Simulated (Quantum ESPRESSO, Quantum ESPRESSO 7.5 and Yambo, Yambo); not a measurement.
## A GW chain in Yambo: AgBr (Bromargyrite)

Aim: the G0W0 gap of AgBr (Bromargyrite) on PBE, step by step.

Method: PBE and many-body steps on it, plane waves, in Quantum ESPRESSO 7.5 and Yambo 5.3.0.

**1. The starting structure**

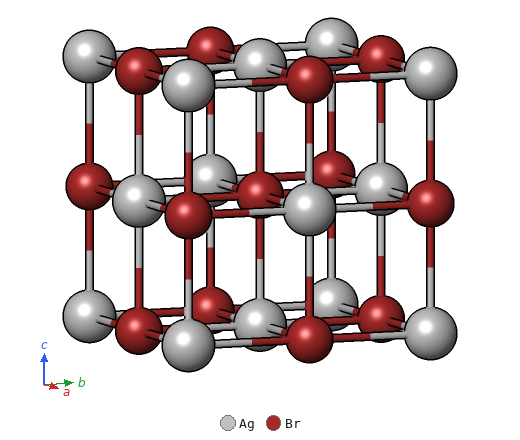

The starting structure, seen slightly off an axis (silver light grey, bromine red). This picture shows the conventional cell, with its axes. Some periodic images of atoms are drawn too.

The cell and positions come from the Crystallography Open Database and are kept as given unless a step says otherwise.

**2. Ground state**

This step: Quantum ESPRESSO 7.5; DFT, PBE, plane waves, norm-conserving pseudopotentials.

The ground-state density comes first.

Input file pw.in:

```
&control
  calculation = 'scf'
  prefix = 'x'
  outdir = 'o'
  pseudo_dir = 'pseudo'
/
&system
  ibrav = 0
  nat = 2
  ntyp = 2
  ecutwfc = 76.0
  nbnd = 23
  force_symmorphic = .true.
/
&electrons
  conv_thr = 1e-10
  electron_maxstep = 80
  mixing_beta = 0.5
/
ATOMIC_SPECIES
  Ag 107.87 Ag.upf
  Br 79.904 Br.upf
CELL_PARAMETERS angstrom
  0.0000000000 2.8872500000 2.8872500000
  2.8872500000 -0.0000000000 2.8872500000
  2.8872500000 2.8872500000 0.0000000000
ATOMIC_POSITIONS crystal
  Ag 0.0000000000 0.0000000000 0.0000000000
  Br 0.5000000000 0.5000000000 0.5000000000
K_POINTS automatic
  6 6 6 0 0 0
```

The run is started by

```console
OMP_NUM_THREADS=1 mpirun -n 4 pw.x -nk 4 -in pw.in > pw.out
```

The log of the run:

```text
Program PWSCF v.7.5 starts

     This program is part of the open-source Quantum ESPRESSO suite
     for quantum simulation of materials; please cite
         "P. Giannozzi et al., J. Phys.:Condens. Matter 21 395502 (2009);
         "P. Giannozzi et al., J. Phys.:Condens. Matter 29 465901 (2017);
         "P. Giannozzi et al., J. Chem. Phys. 152 154105 (2020);
     in publications or presentations arising from this work. More details at
     Message from routine setup:
     using ibrav=0 with symmetry is DISCOURAGED, use correct ibrav instead

     G-vector sticks info

     bravais-lattice index     =            0
     lattice parameter (alat)  =       7.7161  a.u.
     unit-cell volume          =     324.8477 (a.u.)^3
     number of atoms/cell      =            2
     number of atomic types    =            2
     number of electrons       =        36.00
     number of Kohn-Sham states=           23
     kinetic-energy cutoff     =      76.0000  Ry
     charge density cutoff     =     304.0000  Ry
     scf convergence threshold =      1.0E-10
     mixing beta               =       0.5000
     number of iterations used =            8  plain     mixing
     Exchange-correlation= PBE
                           (   1   4   3   4   0   0   0)

     celldm(1)=   7.716107  celldm(2)=   0.000000  celldm(3)=   0.000000
     celldm(4)=   0.000000  celldm(5)=   0.000000  celldm(6)=   0.000000

     crystal axes: (cart. coord. in units of alat)
               a(1) = (   0.000000   0.707107   0.707107 )
               a(2) = (   0.707107  -0.000000   0.707107 )
               a(3) = (   0.707107   0.707107   0.000000 )

     reciprocal axes: (cart. coord. in units 2 pi/alat)
               b(1) = ( -0.707107  0.707107  0.707107 )
               b(2) = (  0.707107 -0.707107  0.707107 )
               b(3) = (  0.707107  0.707107 -0.707107 )
     Pseudo is Norm-conserving + core correction, Zval = 19.0
     Generated using ONCVPSP code by D. R. Hamann
     Using radial grid of 1538 points,  6 beta functions with:
     Pseudo is Norm-conserving + core correction, Zval = 17.0
     Generated using ONCVPSP code by D. R. Hamann
     Using radial grid of 1098 points,  6 beta functions with:
     Ag               19.00   107.87000     Ag( 1.00)
     Br               17.00    79.90400     Br( 1.00)

     48 Sym. Ops., with inversion, found

   Cartesian axes

     site n.     atom                  positions (alat units)
         1        Ag     tau(   1) = (   0.0000000   0.0000000   0.0000000  )
         2        Br     tau(   2) = (   0.7071068   0.7071068   0.7071068  )

     number of k points=    16
                       cart. coord. in units 2pi/alat
        k(    1) = (   0.0000000   0.0000000   0.0000000), wk =   0.0092593
        k(    2) = (   0.1178511   0.1178511  -0.1178511), wk =   0.0740741
        k(    3) = (   0.2357023   0.2357023  -0.2357023), wk =   0.0740741
        k(    4) = (  -0.3535534  -0.3535534   0.3535534), wk =   0.0370370
        k(    5) = (   0.2357023   0.0000000  -0.0000000), wk =   0.0555556
        k(    6) = (   0.3535534   0.1178511  -0.1178511), wk =   0.2222222
        k(    7) = (  -0.2357023  -0.4714045   0.4714045), wk =   0.2222222
        k(    8) = (  -0.1178511  -0.3535534   0.3535534), wk =   0.2222222
        k(    9) = (   0.0000000  -0.2357023   0.2357023), wk =   0.1111111
        k(   10) = (   0.4714045   0.0000000  -0.0000000), wk =   0.0555556
     [... 4 further rows ...]
        k(   15) = (  -0.1178511  -0.3535534   0.5892557), wk =   0.2222222
        k(   16) = (  -0.7071068   0.2357023   0.0000000), wk =   0.1111111

     Dense  grid:    29123 G-vectors     FFT dimensions: (  45,  45,  45)

     Initial potential from superposition of free atoms

     starting charge      35.9995, renormalised to      36.0000
     Starting wfcs are   19 randomized atomic wfcs +    4 random wfcs

     per-process dynamical memory:    29.6 Mb

     Self-consistent Calculation

     iteration #  1     ecut=    76.00 Ry     beta= 0.50

     Threshold (ethr) on eigenvalues was too large:
     Diagonalizing with lowered threshold

     total energy              =    -580.82742874 Ry
     estimated scf accuracy    <       0.02654878 Ry

     iteration #  2     ecut=    76.00 Ry     beta= 0.50

     total energy              =    -580.83468106 Ry
     estimated scf accuracy    <       0.00494654 Ry

     iteration #  3     ecut=    76.00 Ry     beta= 0.50

     total energy              =    -580.83557517 Ry
     estimated scf accuracy    <       0.00030962 Ry

     iteration #  4     ecut=    76.00 Ry     beta= 0.50

     total energy              =    -580.83560811 Ry
     estimated scf accuracy    <       0.00002358 Ry

     iteration #  5     ecut=    76.00 Ry     beta= 0.50

     total energy              =    -580.83561060 Ry
     estimated scf accuracy    <       0.00000160 Ry

     iteration #  6     ecut=    76.00 Ry     beta= 0.50

     total energy              =    -580.83561080 Ry
     estimated scf accuracy    <       0.00000002 Ry

     iteration #  7     ecut=    76.00 Ry     beta= 0.50

     total energy              =    -580.83561081 Ry
     estimated scf accuracy    <          2.2E-09 Ry

     iteration #  8     ecut=    76.00 Ry     beta= 0.50

     total energy              =    -580.83561081 Ry
     estimated scf accuracy    <          3.8E-10 Ry

     iteration #  9     ecut=    76.00 Ry     beta= 0.50

     End of self-consistent calculation

          k = 0.0000 0.0000 0.0000 (  3695 PWs)   bands (ev):

   -80.6914 -51.2099 -51.2099 -51.2095 -51.2095 -51.2095 -44.2125 -44.2125
   -44.2125  -5.5764   6.6720   6.6720   6.6720   6.6726   6.6726   7.5251
     7.5251   7.5251  10.0695  19.3263  19.3263  19.3263  20.6112

          k = 0.1179 0.1179-0.1179 (  3632 PWs)   bands (ev):

   -80.6912 -51.2099 -51.2099 -51.2095 -51.2095 -51.2095 -44.2129 -44.2125
   -44.2125  -5.4768   6.0307   6.1077   6.1077   6.7427   6.7427   7.1277
     8.2043   8.2043  11.3616  17.4621  18.5440  18.5440  20.3500

          k = 0.2357 0.2357-0.2357 (  3633 PWs)   bands (ev):

   -80.6912 -51.2099 -51.2099 -51.2095 -51.2095 -51.2095 -44.2136 -44.2126
   -44.2126  -5.2644   4.7818   5.5376   5.5376   6.8890   6.8890   7.2082
     9.0342   9.0342  12.8929  16.0160  16.8812  16.8812  20.7101

          k =-0.3536-0.3536 0.3536 (  3648 PWs)   bands (ev):

     [... further k-points ...]

     highest occupied, lowest unoccupied level (ev):     9.3930   10.0695

!    total energy              =    -580.83561081 Ry
     estimated scf accuracy    <          9.5E-12 Ry

     The total energy is the sum of the following terms:
     one-electron contribution =    -317.34591710 Ry
     hartree contribution      =     165.01635383 Ry
     xc contribution           =     -90.89128098 Ry
     ewald contribution        =    -337.61476655 Ry

     convergence has been achieved in   9 iterations

     XML data file, charge density, pseudopotentials, collected wavefunctions

=------------------------------------------------------------------------------=
   JOB DONE.
=------------------------------------------------------------------------------=
```

Wall time 12 s (4 MPI ranks of Intel Xeon Platinum 8259CL at 2.50GHz (Skylake/Cascade Lake), shared host); peak memory 0.3 GiB; 47 s of CPU time.

This step gave:

```
total energy               : -7902.6711 eV
gap                        : 0.6765 eV
k of the valence top       : 0, 0, -0.5
k of the conduction bottom : 0, 0, 0
least direct gap           : 2.544 eV
```

The gap is indirect, with the least direct gap 1.87 eV higher.

**3. Bands along the symmetry lines**

The cheap functional maps the bands first; the places of the edges decide which points the dearer methods must see.

Input file pw.in:

```
&control
  calculation = 'bands'
  prefix = 'x'
  outdir = 'o'
  pseudo_dir = 'pseudo'
/
&system
  ibrav = 0
  nat = 2
  ntyp = 2
  ecutwfc = 76.0
  nbnd = 24
  force_symmorphic = .true.
/
&electrons
  conv_thr = 1e-9
  electron_maxstep = 80
  diago_full_acc = .true.
  diago_thr_init = 5e-6
/
ATOMIC_SPECIES
  Ag 107.87 Ag.upf
  Br 79.904 Br.upf
CELL_PARAMETERS angstrom
  0.0000000000 2.8872500000 2.8872500000
  2.8872500000 -0.0000000000 2.8872500000
  2.8872500000 2.8872500000 0.0000000000
ATOMIC_POSITIONS crystal
  Ag 0.0000000000 0.0000000000 0.0000000000
  Br 0.5000000000 0.5000000000 0.5000000000
K_POINTS crystal
  50
  0.00000000 0.00000000 0.00000000 1
  0.06250000 0.00000000 0.06250000 1
  0.12500000 0.00000000 0.12500000 1
  0.18750000 0.00000000 0.18750000 1
  0.25000000 0.00000000 0.25000000 1
  0.31250000 0.00000000 0.31250000 1
  0.37500000 0.00000000 0.37500000 1
  0.43750000 0.00000000 0.43750000 1
  0.50000000 0.00000000 0.50000000 1
  0.51562500 0.03125000 0.51562500 1
  0.53125000 0.06250000 0.53125000 1
  0.54687500 0.09375000 0.54687500 1
  0.56250000 0.12500000 0.56250000 1
  0.57812500 0.15625000 0.57812500 1
  0.59375000 0.18750000 0.59375000 1
  0.60937500 0.21875000 0.60937500 1
  0.62500000 0.25000000 0.62500000 1
  0.37500000 0.37500000 0.75000000 1
  0.32812500 0.32812500 0.65625000 1
  0.28125000 0.28125000 0.56250000 1
  0.23437500 0.23437500 0.46875000 1
  0.18750000 0.18750000 0.37500000 1
  0.14062500 0.14062500 0.28125000 1
  0.09375000 0.09375000 0.18750000 1
  0.04687500 0.04687500 0.09375000 1
  0.00000000 0.00000000 0.00000000 1
  0.06250000 0.06250000 0.06250000 1
  0.12500000 0.12500000 0.12500000 1
  0.18750000 0.18750000 0.18750000 1
  0.25000000 0.25000000 0.25000000 1
  0.31250000 0.31250000 0.31250000 1
  0.37500000 0.37500000 0.37500000 1
  0.43750000 0.43750000 0.43750000 1
  0.50000000 0.50000000 0.50000000 1
  0.50000000 0.46875000 0.53125000 1
  0.50000000 0.43750000 0.56250000 1
  0.50000000 0.40625000 0.59375000 1
  0.50000000 0.37500000 0.62500000 1
  0.50000000 0.34375000 0.65625000 1
  0.50000000 0.31250000 0.68750000 1
  0.50000000 0.28125000 0.71875000 1
  0.50000000 0.25000000 0.75000000 1
  0.50000000 0.21875000 0.71875000 1
  0.50000000 0.18750000 0.68750000 1
  0.50000000 0.15625000 0.65625000 1
  0.50000000 0.12500000 0.62500000 1
  0.50000000 0.09375000 0.59375000 1
  0.50000000 0.06250000 0.56250000 1
  0.50000000 0.03125000 0.53125000 1
  0.50000000 0.00000000 0.50000000 1
```

The log of the run:

```text
[banner, memory and clock lines left out]
Program PWSCF v.7.5 starts

     Atomic positions and unit cell read from directory:
     o/x.save/

     Message from routine setup:
     using ibrav=0 with symmetry is DISCOURAGED, use correct ibrav instead

     G-vector sticks info

     bravais-lattice index     =            0
     lattice parameter (alat)  =       7.7161  a.u.
     unit-cell volume          =     324.8477 (a.u.)^3
     number of atoms/cell      =            2
     number of atomic types    =            2
     number of electrons       =        36.00
     number of Kohn-Sham states=           24
     kinetic-energy cutoff     =      76.0000  Ry
     charge density cutoff     =     304.0000  Ry
     Exchange-correlation= PBE
                           (   1   4   3   4   0   0   0)

     celldm(1)=   7.716107  celldm(2)=   0.000000  celldm(3)=   0.000000
     celldm(4)=   0.000000  celldm(5)=   0.000000  celldm(6)=   0.000000

     crystal axes: (cart. coord. in units of alat)
               a(1) = (   0.000000   0.707107   0.707107 )
               a(2) = (   0.707107  -0.000000   0.707107 )
               a(3) = (   0.707107   0.707107   0.000000 )

     reciprocal axes: (cart. coord. in units 2 pi/alat)
               b(1) = ( -0.707107  0.707107  0.707107 )
               b(2) = (  0.707107 -0.707107  0.707107 )
               b(3) = (  0.707107  0.707107 -0.707107 )
     Pseudo is Norm-conserving + core correction, Zval = 19.0
     Generated using ONCVPSP code by D. R. Hamann
     Using radial grid of 1538 points,  6 beta functions with:
     Pseudo is Norm-conserving + core correction, Zval = 17.0
     Generated using ONCVPSP code by D. R. Hamann
     Using radial grid of 1098 points,  6 beta functions with:
     Ag               19.00   107.87000     Ag( 1.00)
     Br               17.00    79.90400     Br( 1.00)

     48 Sym. Ops., with inversion, found

   Cartesian axes

     site n.     atom                  positions (alat units)
         1        Ag     tau(   1) = (   0.0000000   0.0000000   0.0000000  )
         2        Br     tau(   2) = (   0.7071068   0.7071068   0.7071068  )

     number of k points=    50
                       cart. coord. in units 2pi/alat
        k(    1) = (   0.0000000   0.0000000   0.0000000), wk =   0.0400000
        k(    2) = (   0.0000000   0.0883883   0.0000000), wk =   0.0400000
        k(    3) = (   0.0000000   0.1767767   0.0000000), wk =   0.0400000
[...]
[... 38 further rows ...]
        k(   49) = (   0.0441942   0.7071068   0.0000000), wk =   0.0400000
        k(   50) = (   0.0000000   0.7071068   0.0000000), wk =   0.0400000

     Dense  grid:    29123 G-vectors     FFT dimensions: (  45,  45,  45)

     The potential is recalculated from file :
     o/x.save/charge-density

     Starting wfcs are   19 randomized atomic wfcs +    5 random wfcs

     Band Structure Calculation

     End of band structure calculation

          k = 0.0000 0.0000 0.0000 (  3695 PWs)   bands (ev):

   -80.6914 -51.2099 -51.2099 -51.2095 -51.2095 -51.2095 -44.2126 -44.2126
   -44.2126  -5.5764   6.6719   6.6719   6.6719   6.6726   6.6726   7.5251
     7.5251   7.5251  10.0695  19.3263  19.3263  19.3263  20.6109  21.1270

          k = 0.0000 0.0884 0.0000 (  3655 PWs)   bands (ev):

[...]
k = 0.0000 0.1768 0.0000 (  3643 PWs)   bands (ev):

[...]
k =-0.0000 0.2652 0.0000 (  3635 PWs)   bands (ev):

[...]
k = 0.0000 0.4419-0.0000 (  3619 PWs)   bands (ev):

[...]
k =-0.0000 0.5303 0.0000 (  3623 PWs)   bands (ev):

[...]
k = 0.0000 0.6187-0.0000 (  3624 PWs)   bands (ev):

[...]
k = 0.4640 0.4640-0.0000 (  3627 PWs)   bands (ev):

[...]
k = 0.3315 0.3315-0.0000 (  3635 PWs)   bands (ev):

[...]
k = 0.3094 0.7071-0.0000 (  3656 PWs)   bands (ev):

[...]
k = 0.2210 0.7071-0.0000 (  3636 PWs)   bands (ev):

[...]
k = 0.1768 0.7071-0.0000 (  3634 PWs)   bands (ev):

[...]
k = 0.0442 0.7071 0.0000 (  3614 PWs)   bands (ev):

[...]
k = 0.0000 0.7071 0.0000 (  3612 PWs)   bands (ev):

[...]
-44.2131  -5.1219   5.2448   6.4122   6.6477   6.6477   6.8265   7.0645
     7.0645   7.1540  11.0344  16.4868  18.3896  20.3618  20.3618  24.3149

     XML data file, pseudopotentials, collected wavefunctions
```

It took 8.8 s on 4 MPI ranks; peak memory 0.26 GiB.

This step gave:

| Property | Result |
| --- | --- |
| gap | 0.6765 eV |
| k of the valence top | 0.5, 0.5, 0.5 |
| k of the conduction bottom | 0, 0, 0 |
| least direct gap | 2.544 eV |

The gap is 0.676 eV, as in the run before at this level.

The electronic bands at the labelled points (eV, zero at the top of the highest filled band):

| point | band 15 | band 16 | band 17 | band 18 | band 19 | band 20 | band 21 | band 22 |
| --- | --- | --- | --- | --- | --- | --- | --- | --- |
| Γ | -2.72 | -1.87 | -1.87 | -1.87 | 0.68 | 9.93 | 9.93 | 9.93 |
| X | -2.57 | -2.33 | -2.33 | -2.24 | 1.64 | 7.09 | 9.00 | 10.97 |
| U | -2.38 | -2.16 | -1.97 | -1.17 | 2.98 | 6.84 | 8.21 | 9.15 |
| jump to K | -2.38 | -2.16 | -1.97 | -1.17 | 2.98 | 6.84 | 8.21 | 9.15 |
| Γ | -2.72 | -1.87 | -1.87 | -1.87 | 0.68 | 9.93 | 9.93 | 9.93 |
| L | -2.43 | -2.09 | 0.00 | 0.00 | 3.79 | 6.49 | 6.81 | 6.81 |
| W | -2.32 | -2.23 | -2.23 | -1.48 | 3.76 | 7.15 | 7.68 | 7.68 |
| X | -2.57 | -2.33 | -2.33 | -2.24 | 1.64 | 7.09 | 9.00 | 10.97 |

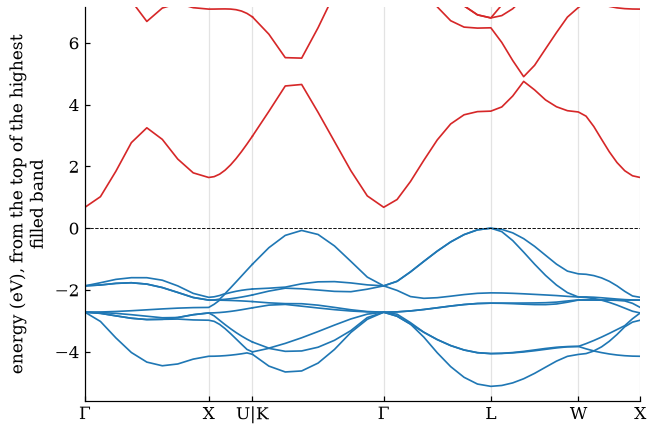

Electronic bands along the path; lines of filled and empty bands in two colours.

[end of part 1 of 3]

[Paths, hosts, dates, memory and timing lines, banners, echoed tables and standing remarks are left out of the program output.]

[Logs are printed without paths, hosts, clocks, repeated set-up lines and the standing remarks that a program may print on its own settings, such as how far it seeks lower states.]

[Runs of the session that timed out or met a known fault of the program may be left out.]

[Hosts, paths, dates, database ids (printed as entryN), source tags and the programs' standing remarks are cut or masked in the printed files.]
